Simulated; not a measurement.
Ni3Ge

```xyz
4
Lattice="3.5303 0.0000 0.0000 0.0000 3.5303 0.0000 0.0000 0.0000 3.5303" Properties=species:S:1:pos:R:3 pbc="T T T"
Ge    0.0000    0.0000    0.0000
Ni    1.7652    1.7652    0.0000
Ni    0.0000    1.7652    1.7652
Ni    1.7652    0.0000    1.7652
```

Space group Pm-3m; a structure from a database of computed crystals, not necessarily the ambient phase; the program warned that a starting moment wasn't kept.

All numbers below come from Kohn-Sham DFT of a periodic cell, PBEsol, spin-orbit coupling, built-in PAW.

### Predict the valence pseudo-density and electron localisation function between the atoms.

Ni–Ge (2.50 Å): ρ at the midpoint is about 0.36 e/Å³; the ELF is about 0.35 at the midpoint.

### Metal or insulator at this level of theory?

It is metallic or semimetallic at this level of theory: no gap opens.

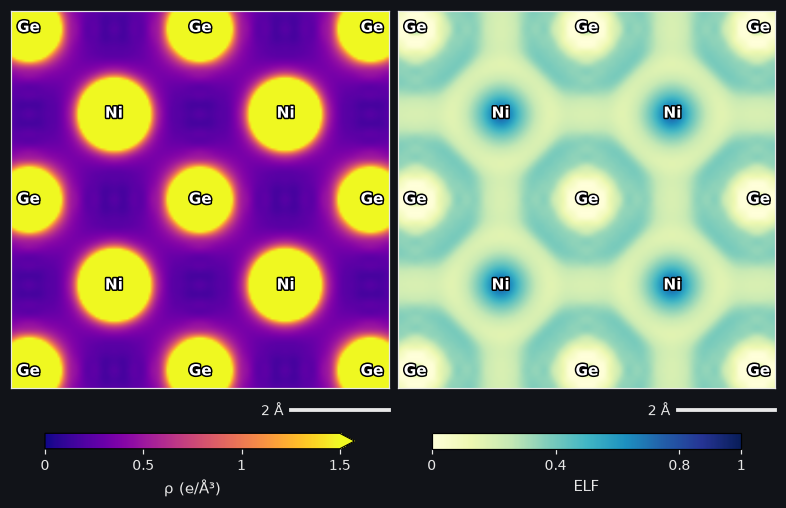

Computed valence pseudo-density and electron localisation function on the (010) plane of the conventional cell, in this order. 

In a PAW calculation such maps are meaningful between the atoms, not at the nuclei.

The PBEsol band structure with spin-orbit coupling behind this (4 atoms in its input) needed 71 s of wall time on 2 threads of Intel Xeon Platinum 8488C (Sapphire Rapids), with a peak memory of 0.86 GiB. The host was shared with other jobs. The program was a development build.
